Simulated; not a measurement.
# NaBi (P4/mmm): coupling and resistivity by level of theory

Wanted: the spread of λ and resistivity of NaBi (P4/mmm) over levels of theory. The first relaxation steps of the session are not shown, so no cell shown is the starting entry, unless a step says so.

Program: an electronic-structure code. Level of theory: DFT PBEsol, scalar-relativistic, plane waves, PAW; PAW set soft_1, in the first sound run; inputs show where later runs differ. Results are calculated unless marked as measured.

Experimental background.

For NaBi (polycrystalline, slight decomposition to Bi possible), “Superconducting properties and electronic structure of NaBi” (2014, arxiv:1403.3869) gives, by low-temperature heat capacity fit: Sommerfeld coefficient γ (electronic specific heat coefficient, normal state in 500 Oe, per …) 3.4 ± 0.1 mJ/(mol K²).

**1. The cell after earlier relaxation steps**

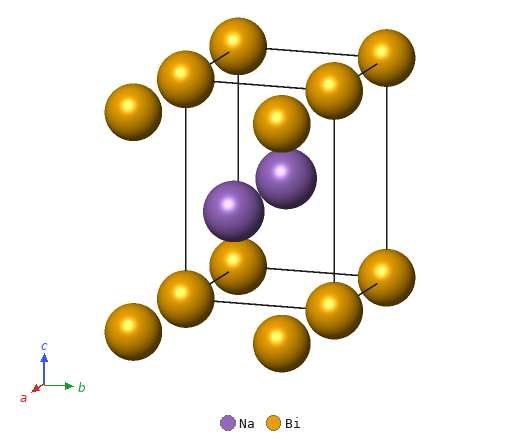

The starting structure, seen slightly off an axis (sodium purple, bismuth orange). 2×1×1 cells are drawn. Some periodic images of atoms are drawn too.

**2. Tight relaxation**

Phonons are second derivatives about the minimum, so the remaining forces must be small: the thresholds are tightened. Earlier relaxation steps are not shown.

input.yaml

```yaml
crystal:
  lattice:
    - [3.3819289165, 0.0, 0.0]
    - [0.0, 3.3819289165, 0.0]
    - [0.0, 0.0, 4.8416274914]
  atoms:
    - { symbol: Na, position: [0.5, 0.5, 0.5] }
    - { symbol: Bi, position: [0.0, 0.0, 0.0] }
kpoints:
  mp_grid: { grid: [8, 8, 6] }
hamiltonian:
  xc: pbesol
  pseudopotentials: { kind: paw, paw: { folder: soft_1 }, xc_functional: pbe }
scf:
  occupations: { method: methfessel_paxton, width: 0.2 }
output:
  forces: true
  stress: true
  eigenvalues: true
relax:
  adjacent_minimum: "off"
  f_tol: 0.001
  max_steps: 60
  cell: { stress_tol: 0.01 }
```

On the command line:

```
$ dft run input.yaml --threads 16 --pin off --max-ram 92160MiB --backend cuda --events-out ev --progress --plain --runs-dir out --max-vram 78GiB
```

Numbers of over 12 decimals in the logs are rounded to 6 here.

Log:

```text
[the first part of the log is left out]
  E_xc         = -186.689922
  E_vxc        = -177.966348  (∫ρ·V_xc dr)
  E_paw        = -10793.613868  (= ΣΔE_a)
  E_vpaw       = -394.378178  (= ΣTr[D̂ρ^β])
  E_aug_tail   = 0.000220  (compensation charges beyond the density's cutoff)
  E_ewald      = -2040.017617
  E_core_change = 0.144488  (= ΣΔE_core)
  E_smearing   = -0.001322  (= −TS)
  E_closure    = -0.000000  (closes the sum)
  Σ components = -13720.983757   (vs F -13720.983757, Δ=0.00e0)
--- Forces (eV/Å), atoms counted from 1 ---
  atom   1  Na     0.00000000     0.00000000     0.00000000
  atom   2  Bi     0.00000000     0.00000000     0.00000000
  max |Σ_I F_I| component: 1.04e-28 eV/Å
--- Stress (GPa, compression-positive) ---
       -0.000935       0.000000       0.000000
        0.000000      -0.000935       0.000000
        0.000000       0.000000      -0.004035
  P = ⅓ Tr σ = -0.0020 GPa (-0.020 kbar)
--- Band table (eV; the first three rows and the last of 60) ---
  k-point 0: bands = ["-44.3672", "-16.4481", "-16.4371", "-16.4371", "-14.8150", "-14.6123", "-14.5968", "-14.5518", "-14.5518", "-4.2142", "5.7758", "8.2705", "10.8461", "10.8461", "14.1254", "14.6371"]
  k-point 1: bands = ["-44.3672", "-16.4489", "-16.4373", "-16.4373", "-14.8149", "-14.6112", "-14.5968", "-14.5516", "-14.5516", "-4.1681", "4.9082", "9.6067", "10.8880", "10.8880", "14.2258", "14.7808"]
  k-point 2: bands = ["-44.3671", "-16.4506", "-16.4377", "-16.4377", "-14.8149", "-14.6092", "-14.5968", "-14.5513", "-14.5513", "-4.0715", "3.9098", "10.9757", "10.9757", "11.9977", "14.4502", "15.2120"]
  k-point 59: bands = ["-44.3620", "-16.4863", "-16.4863", "-16.4387", "-14.7248", "-14.6098", "-14.6098", "-14.5042", "-14.4922", "-0.8933", "5.4345", "5.4345", "7.6234", "10.8424", "11.3897", "11.3897"]
--- Relaxed structure (2 steps of the walk, 2 accepted, 1 SCFs on fresh bases) ---
  F+E_penalty+E_count = -13720.98375651 eV   max|allowed force component| = 4.891e-29 eV/Å   (the final SCF, on the basis selected at the relaxed cell)
  cell:  # Å, volume = 55.3639 Å³
    - [3.381733, 0, 0.0]
    - [0, 3.381733, 0.0]
    - [0.0, 0.0, 4.841148]
  atoms:
    - { symbol: Na, position: [0.5, 0.5, 0.500000] }
    - { symbol: Bi, position: [0.0, 0, 0.0] }
```

Run time: 2.1 s. Hardware: 1 × NVIDIA GB200 with 16 threads of Arm Neoverse V2, shared host; peak memory 1.1 GiB.

Little changed from the start: no atom moved by 0.005 Å and no cell edge by 0.1 %.

Numbers from this step:

```yaml
pressure: -0.001968 GPa
volume_per_atom: 27.68 Å³/atom
metallic_on_mesh: yes
gap_on_the_k_mesh: 0 eV
```

The largest force is now zero by symmetry and the largest stress component 0.0040 GPa.

**3. Tight relaxation (LDA, PAW)**

The cell is relaxed at this level, with tight thresholds.

This step: DFT LDA, scalar-relativistic, plane waves, PAW; PAW set soft_1.

input.yaml, as its differences from that of step 2:

```diff
@@ -11,3 +11,3 @@
 hamiltonian:
-  xc: pbesol
+  xc: lda
   pseudopotentials: { kind: paw, paw: { folder: soft_1 }, xc_functional: pbe }
```

Total energies of two functionals don't compare.

Log:

```text
[the first part of the log is left out]
  E_xc         = -187.212361
  E_vxc        = -179.094300  (∫ρ·V_xc dr)
  E_paw        = -10627.795488  (= ΣΔE_a)
  E_vpaw       = -397.903689  (= ΣTr[D̂ρ^β])
  E_aug_tail   = 0.000249  (compensation charges beyond the density's cutoff)
  E_ewald      = -2071.372231
  E_core_change = 0.136069  (= ΣΔE_core)
  E_smearing   = -0.000692  (= −TS)
  E_closure    = 0.000000  (closes the sum)
  Σ components = -13555.150571   (vs F -13555.150571, Δ=0.00e0)
[...]
--- Stress (GPa, compression-positive) ---
        0.001129       0.000000       0.000000
        0.000000       0.001129       0.000000
        0.000000       0.000000      -0.001424
  P = ⅓ Tr σ = 0.0003 GPa (0.003 kbar)
--- Band table (eV; the first three rows and the last of 60) ---
[...]
--- Relaxed structure (5 steps of the walk, 5 accepted, 1 SCFs on fresh bases) ---
[...]
cell:  # Å, volume = 52.9371 Å³
    - [3.345131, 0, 0.0]
    - [0, 3.345131, 0.0]
    - [0.0, 0.0, 4.730792]
  atoms:
    - { symbol: Na, position: [0.5, 0.5, 0.5] }
    - { symbol: Bi, position: [0, 0, 0.0] }
```

Wall time 3.4 s (1 × NVIDIA GB200 with 16 threads); peak memory 1.1 GiB.

Relaxation path:

```csv
step,energy less that of the first step (eV),largest force component (eV/Å),pressure (GPa),volume (Å³)
1,0.0000,0.0000,-1.44,55.38
2,-0.0107,0.0000,-0.30,53.48
3,-0.0116,0.0000,0.03,52.93
4,-0.0117,0.0000,0.02,52.92
5,-0.0117,0.0000,0.00,52.94
6,-0.0116,0.0000,0.00,52.94
```

The log counts 1 steps on a newly chosen plane-wave basis, not all of them marked here; energy and pressure can jump at such steps.

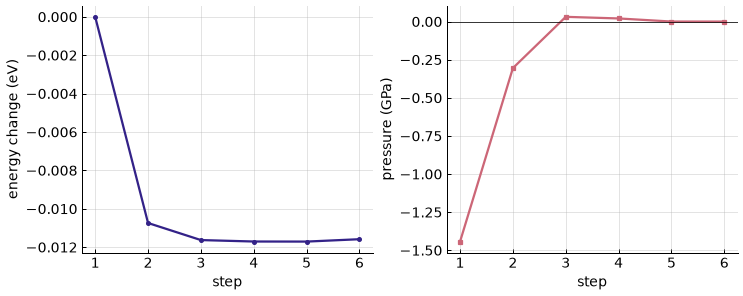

Energy and pressure along the relaxation.

```csv
"conventional cell, symmetrised",before,after,change
a (Å),3.382,3.345,-1.1 %
b (Å),3.382,3.345,-1.1 %
c (Å),4.842,4.731,-2.3 %
volume (Å³/atom),27.69,26.47,-4.4 %
```

Final coordinates:

```cif
data_structure
_symmetry_space_group_name_H-M 'P 1'
_symmetry_Int_Tables_number 1
_cell_length_a 3.3451
_cell_length_b 3.3451
_cell_length_c 4.7308
_cell_angle_alpha 90.000
_cell_angle_beta 90.000
_cell_angle_gamma 90.000
_cell_volume 52.94
loop_
_atom_site_label
_atom_site_type_symbol
_atom_site_fract_x
_atom_site_fract_y
_atom_site_fract_z
_atom_site_occupancy
Na1 Na 0.50000 0.50000 0.50000 1
Bi2 Bi 0.00000 0.00000 0.00000 1
```

Numbers from this step:

```yaml
pressure: 2.78e-4 GPa
volume_per_atom: 26.47 Å³/atom
```

The largest force is now zero by symmetry and the largest stress component 0.0014 GPa, small enough for phonons.

**4. Coupling and resistivity: LDA at its own relaxed cell**

The functional sets the lattice constant, the bands and the force constants.

input.yaml

```yaml
crystal:
  lattice:
    - [3.3451308001, 0.0, 0.0]
    - [0.0, 3.3451308001, 0.0]
    - [0.0, 0.0, 4.7307917526]
  atoms:
    - { symbol: Na, position: [0.5, 0.5, 0.5] }
    - { symbol: Bi, position: [0.0, 0.0, 0.0] }
kpoints:
  mp_grid: { grid: [12, 12, 9] }
hamiltonian:
  xc: lda
  pseudopotentials: { kind: paw, paw: { folder: soft_1 }, xc_functional: pbe }
scf:
  occupations: { method: methfessel_paxton, width: 0.2 }
output:
  eigenvalues: true
phonons:
  method: dfpt
  qmesh: [4, 4, 3]
  temperatures: { t_max: 1000, t_step: 50 }
  qpath:
    path:
      - [[0.0, 0.0, 0.0], [0.0, 0.5, 0.0], [0.5, 0.5, 0.0], [0.0, 0.0, 0.0], [0.0, 0.0, 0.5], [0.0, 0.5, 0.5], [0.5, 0.5, 0.5], [0.0, 0.0, 0.5]]
      - [[0.0, 0.5, 0.0], [0.0, 0.5, 0.5]]
    npoints: 6
  electrical_resistivity:
    mesh: [16, 16, 12]
    temperatures: [20.0, 50.0, 80.0, 100.0, 150.0, 200.0, 273.0, 300.0, 400.0, 500.0, 600.0, 800.0]
  superconductivity: { mesh: [16, 16, 12], eliashberg_equations: false }
```

Log:

```text
[the first part of the log is left out]
  E_ewald      = -2071.372231
  E_core_change = 0.136069  (= ΣΔE_core)
  E_smearing   = 0.000497  (= −TS)
  E_closure    = 0.000000  (closes the sum)
  Σ components = -13555.143230   (vs F -13555.143230, Δ=0.00e0)
--- Band table (eV; the first three rows and the last of 140) ---
  k-point 0: bands = ["-43.7439", "-16.2569", "-16.2336", "-16.2336", "-14.4874", "-14.2548", "-14.2425", "-14.1864", "-14.1864", "-4.1039", "6.1252", "8.7241", "11.2175", "11.2175", "14.6354", "15.0655"]
  k-point 1: bands = ["-43.7439", "-16.2574", "-16.2337", "-16.2337", "-14.4873", "-14.2542", "-14.2425", "-14.1863", "-14.1863", "-4.0791", "5.6151", "9.4496", "11.2390", "11.2390", "14.6864", "15.1313"]
  k-point 2: bands = ["-43.7439", "-16.2587", "-16.2340", "-16.2340", "-14.4873", "-14.2526", "-14.2425", "-14.1861", "-14.1861", "-4.0147", "4.7870", "10.9249", "11.2948", "11.2948", "14.8271", "15.3290"]
  k-point 139: bands = ["-43.7376", "-16.2892", "-16.2892", "-16.2467", "-14.3869", "-14.2516", "-14.2516", "-14.1402", "-14.1185", "-0.5932", "5.6586", "5.6586", "7.9661", "11.1900", "11.8217", "11.8217"]
--- Phonons (Γ-DFPT): 4 representative perturbations + reference (Σ response iterations 24) ---
  ASR residual: 5.724e-5 → 0.000e0 eV/Å²; symmetrization residual: 6.814e-12 eV/Å²
  ASR residual per site (eV/Å²): 5.72e-5 1.01e-5
  Γ frequencies (cm⁻¹): 0.00 0.00 0.00 106.94 106.94 169.61
--- Phonons (arbitrary-q DFPT): 12 irreducible q on the 4×4×3 mesh ---
  q = [0.0000, 0.0000, 0.0000] (star 1, of the zone-centre solve; hermiticity 5.19e-14, symmetrization 3.11e-12): -0.00 -0.00 0.00 106.94 106.94 169.61
  q = [0.0000, 0.0000, 0.3333] (star 2, 4 solved perturbations in 693 linear systems a pass and spin channel, the states on 252 of 1296 k-point pairs; hermiticity 3.12e-11, symmetrization 1.38e-11): 27.49 27.49 53.16 101.24 101.24 165.89
  q = [0.0000, 0.2500, 0.0000] (star 4, 6 solved perturbations in 1260 linear systems a pass and spin channel, the states on 420 of 1296 k-point pairs; hermiticity 3.85e-13, symmetrization 8.10e-14): 29.40 36.26 67.29 99.82 141.72 161.65
  q = [0.0000, 0.2500, 0.3333] (star 8, 6 solved perturbations in 2268 linear systems a pass and spin channel, the states on 756 of 1296 k-point pairs; hermiticity 3.42e-13, symmetrization 1.25e-13): 38.89 48.22 62.08 96.57 141.25 162.72
  q = [0.0000, -0.5000, 0.0000] (star 2, 6 solved perturbations in 735 linear systems a pass and spin channel, the states on 245 of 1296 k-point pairs; hermiticity 2.12e-13, symmetrization 7.41e-14): 42.91 50.26 60.06 90.47 149.99 173.56
  q = [0.0000, -0.5000, 0.3333] (star 4, 6 solved perturbations in 1323 linear systems a pass and spin channel, the states on 441 of 1296 k-point pairs; hermiticity 1.93e-13, symmetrization 3.40e-13): 46.04 52.57 53.79 91.21 158.37 172.94
  q = [0.2500, 0.2500, 0.0000] (star 4, 4 solved perturbations in 1110 linear systems a pass and spin channel, the states on 390 of 1296 k-point pairs; hermiticity 2.37e-11, symmetrization 1.38e-12): 50.23 60.74 73.25 138.84 139.57 156.59
  q = [0.2500, 0.2500, 0.3333] (star 8, 4 solved perturbations in 1998 linear systems a pass and spin channel, the states on 702 of 1296 k-point pairs; hermiticity 5.91e-13, symmetrization 2.12e-12): 54.98 62.83 67.30 135.99 140.17 158.80
  q = [0.2500, -0.5000, 0.0000] (star 4, 6 solved perturbations in 1260 linear systems a pass and spin channel, the states on 420 of 1296 k-point pairs; hermiticity 4.62e-13, symmetrization 2.54e-13): 18.80 60.40 63.21 132.71 149.17 170.07
  q = [0.2500, -0.5000, 0.3333] (star 8, 6 solved perturbations in 2268 linear systems a pass and spin channel, the states on 756 of 1296 k-point pairs; hermiticity 2.88e-13, symmetrization 1.16e-13): 5.91 55.66 66.91 131.57 152.19 168.55
  q = [-0.5000, -0.5000, 0.0000] (star 1, 4 solved perturbations in 385 linear systems a pass and spin channel, the states on 140 of 1296 k-point pairs; hermiticity 1.72e-11, symmetrization 3.08e-12): 52.19 52.19 62.15 148.11 164.47 164.47
  q = [-0.5000, -0.5000, 0.3333] (star 2, 4 solved perturbations in 693 linear systems a pass and spin channel, the states on 252 of 1296 k-point pairs; hermiticity 3.58e-12, symmetrization 8.09e-12): 56.12 56.12 63.23 146.59 162.85 162.85
  sum rule: each row above includes the acoustic sum rule's correction from the zone centre's row sums; it moved no ω² by more than (0.82 cm⁻¹)²
  mesh force constants: q→R imaginary residual 1.14e-47; ASR residual 5.724e-5 → 0.000e0 eV/Å²; symmetrization residual 8.882e-16 eV/Å²
  interpolated dispersion: 50 rows × 6 modes
  density of states and harmonic sums: on the 20×20×15 q-mesh, interpolated from the force constants of a 4×4×3 supercell (no non-analytic term)
  largest difference from the sums on the solved wave vectors: F 9.74e-3 eV, S 1.98e-5 and C_V 5.11e-6 eV/K
  zero-point energy: 0.036138 eV/cell   skipped modes (ω ≤ 0): 5, of them read as no rigid motion or as one in doubt: 2 (2.667e-3 modes/cell left out, lowest -8.43 cm⁻¹)   left out of the sums: 5.28e-4 of the cell's modes: C_V's classical limit lies that fraction below 3 k_B per atom; for a crystal, a wire or a layer, F and S can be off by more, and a phonons.interpolated_qmesh denser along its periods is the remedy for the sampling
```

Elapsed: 17 s, on 1 × NVIDIA GB200 with 16 threads; peak memory 3 GiB.

The run ended with an error.

The program's message: “electrical resistivity: the phonon self-energy gives or leaves a mode of imaginary frequency on the scattering mesh, on its own coarse k mesh or nearer the zone's centre than that mesh's first points: …”

The self-energy step leaves a mode imaginary somewhere between the solved wavevectors, and the run stops; that can be an artefact of the interpolation at long waves.

**5. Coupling and resistivity: LDA at its own relaxed cell, phonons by Fourier interpolation alone**

The run is repeated with Fourier-interpolated phonons, which need no self-energy step.

input.yaml, as its differences from that of step 4:

```diff
@@ -30 +30,2 @@
   superconductivity: { mesh: [16, 16, 12], eliashberg_equations: false }
+  electron_occupations: "off"
```

Log:

```text
[the first part of the log is left out]
  E_ewald      = -2071.372231
  E_core_change = 0.136069  (= ΣΔE_core)
  E_smearing   = 0.000497  (= −TS)
  E_closure    = 0.000000  (closes the sum)
  Σ components = -13555.143230   (vs F -13555.143230, Δ=0.00e0)
--- Band table (eV; the first three rows and the last of 140) ---
  k-point 0: bands = ["-43.7439", "-16.2569", "-16.2336", "-16.2336", "-14.4874", "-14.2548", "-14.2425", "-14.1864", "-14.1864", "-4.1039", "6.1252", "8.7241", "11.2175", "11.2175", "14.6354", "15.0655"]
  k-point 1: bands = ["-43.7439", "-16.2574", "-16.2337", "-16.2337", "-14.4873", "-14.2542", "-14.2425", "-14.1863", "-14.1863", "-4.0791", "5.6151", "9.4496", "11.2390", "11.2390", "14.6864", "15.1313"]
  k-point 2: bands = ["-43.7439", "-16.2587", "-16.2340", "-16.2340", "-14.4873", "-14.2526", "-14.2425", "-14.1861", "-14.1861", "-4.0147", "4.7870", "10.9249", "11.2948", "11.2948", "14.8271", "15.3290"]
  k-point 139: bands = ["-43.7376", "-16.2892", "-16.2892", "-16.2467", "-14.3869", "-14.2516", "-14.2516", "-14.1402", "-14.1185", "-0.5932", "5.6586", "5.6586", "7.9661", "11.1900", "11.8217", "11.8217"]
--- Phonons (Γ-DFPT): 4 representative perturbations + reference (Σ response iterations 24) ---
  ASR residual: 5.724e-5 → 0.000e0 eV/Å²; symmetrization residual: 6.814e-12 eV/Å²
  ASR residual per site (eV/Å²): 5.72e-5 1.01e-5
  Γ frequencies (cm⁻¹): 0.00 0.00 0.00 106.94 106.94 169.61
--- Phonons (arbitrary-q DFPT): 12 irreducible q on the 4×4×3 mesh ---
  q = [0.0000, 0.0000, 0.0000] (star 1, of the zone-centre solve; hermiticity 5.19e-14, symmetrization 3.11e-12): -0.00 -0.00 0.00 106.94 106.94 169.61
  q = [0.0000, 0.0000, 0.3333] (star 2, 4 solved perturbations in 693 linear systems a pass and spin channel, the states on 252 of 1296 k-point pairs; hermiticity 3.12e-11, symmetrization 1.38e-11): 27.49 27.49 53.16 101.24 101.24 165.89
  q = [0.0000, 0.2500, 0.0000] (star 4, 6 solved perturbations in 1260 linear systems a pass and spin channel, the states on 420 of 1296 k-point pairs; hermiticity 3.85e-13, symmetrization 8.10e-14): 29.40 36.26 67.29 99.82 141.72 161.65
  q = [0.0000, 0.2500, 0.3333] (star 8, 6 solved perturbations in 2268 linear systems a pass and spin channel, the states on 756 of 1296 k-point pairs; hermiticity 3.42e-13, symmetrization 1.25e-13): 38.89 48.22 62.08 96.57 141.25 162.72
  q = [0.0000, -0.5000, 0.0000] (star 2, 6 solved perturbations in 735 linear systems a pass and spin channel, the states on 245 of 1296 k-point pairs; hermiticity 2.12e-13, symmetrization 7.41e-14): 42.91 50.26 60.06 90.47 149.99 173.56
  q = [0.0000, -0.5000, 0.3333] (star 4, 6 solved perturbations in 1323 linear systems a pass and spin channel, the states on 441 of 1296 k-point pairs; hermiticity 1.93e-13, symmetrization 3.40e-13): 46.04 52.57 53.79 91.21 158.37 172.94
  q = [0.2500, 0.2500, 0.0000] (star 4, 4 solved perturbations in 1110 linear systems a pass and spin channel, the states on 390 of 1296 k-point pairs; hermiticity 2.37e-11, symmetrization 1.38e-12): 50.23 60.74 73.25 138.84 139.57 156.59
  q = [0.2500, 0.2500, 0.3333] (star 8, 4 solved perturbations in 1998 linear systems a pass and spin channel, the states on 702 of 1296 k-point pairs; hermiticity 5.91e-13, symmetrization 2.12e-12): 54.98 62.83 67.30 135.99 140.17 158.80
  q = [0.2500, -0.5000, 0.0000] (star 4, 6 solved perturbations in 1260 linear systems a pass and spin channel, the states on 420 of 1296 k-point pairs; hermiticity 4.62e-13, symmetrization 2.54e-13): 18.80 60.40 63.21 132.71 149.17 170.07
  q = [0.2500, -0.5000, 0.3333] (star 8, 6 solved perturbations in 2268 linear systems a pass and spin channel, the states on 756 of 1296 k-point pairs; hermiticity 2.88e-13, symmetrization 1.16e-13): 5.91 55.66 66.91 131.57 152.19 168.55
  q = [-0.5000, -0.5000, 0.0000] (star 1, 4 solved perturbations in 385 linear systems a pass and spin channel, the states on 140 of 1296 k-point pairs; hermiticity 1.72e-11, symmetrization 3.08e-12): 52.19 52.19 62.15 148.11 164.47 164.47
  q = [-0.5000, -0.5000, 0.3333] (star 2, 4 solved perturbations in 693 linear systems a pass and spin channel, the states on 252 of 1296 k-point pairs; hermiticity 3.58e-12, symmetrization 8.09e-12): 56.12 56.12 63.23 146.59 162.85 162.85
  sum rule: each row above includes the acoustic sum rule's correction from the zone centre's row sums; it moved no ω² by more than (0.82 cm⁻¹)²
  mesh force constants: q→R imaginary residual 1.14e-47; ASR residual 5.724e-5 → 0.000e0 eV/Å²; symmetrization residual 8.882e-16 eV/Å²
  interpolated dispersion: 50 rows × 6 modes
  density of states and harmonic sums: on the 20×20×15 q-mesh, interpolated from the force constants of a 4×4×3 supercell (no non-analytic term)
  largest difference from the sums on the solved wave vectors: F 9.74e-3 eV, S 1.98e-5 and C_V 5.11e-6 eV/K
  zero-point energy: 0.036138 eV/cell   skipped modes (ω ≤ 0): 5, of them read as no rigid motion or as one in doubt: 2 (2.667e-3 modes/cell left out, lowest -8.43 cm⁻¹)   left out of the sums: 5.28e-4 of the cell's modes: C_V's classical limit lies that fraction below 3 k_B per atom; for a crystal, a wire or a layer, F and S can be off by more, and a phonons.interpolated_qmesh denser along its periods is the remedy for the sampling
```

It took 6.7 s on 1 × NVIDIA GB200 with 16 threads; peak memory 1.8 GiB.

The run ended with an error.

The program's message: “electrical resistivity: the mode of lowest frequency at the wavevector [0.2500, -0.5000, -0.5000] is imaginary, -8.71 cm⁻¹ (written negative): every mode at the wavevectors of the force constants' own …”

The run stops because a mode is imaginary on the scattering mesh, where no scattering rate is defined; denser k meshes, other smearings and, between solved wavevectors, finer q meshes show whether the instability is real.

(Continued in part 2 of 3.)

[Logs are printed without paths, hosts, clocks, repeated set-up lines and the standing remarks that a program may print on its own settings, such as how far it seeks lower states.]

[Hosts, paths, dates, database ids (printed as entryN), source tags and the programs' standing remarks are cut or masked in the printed files.]
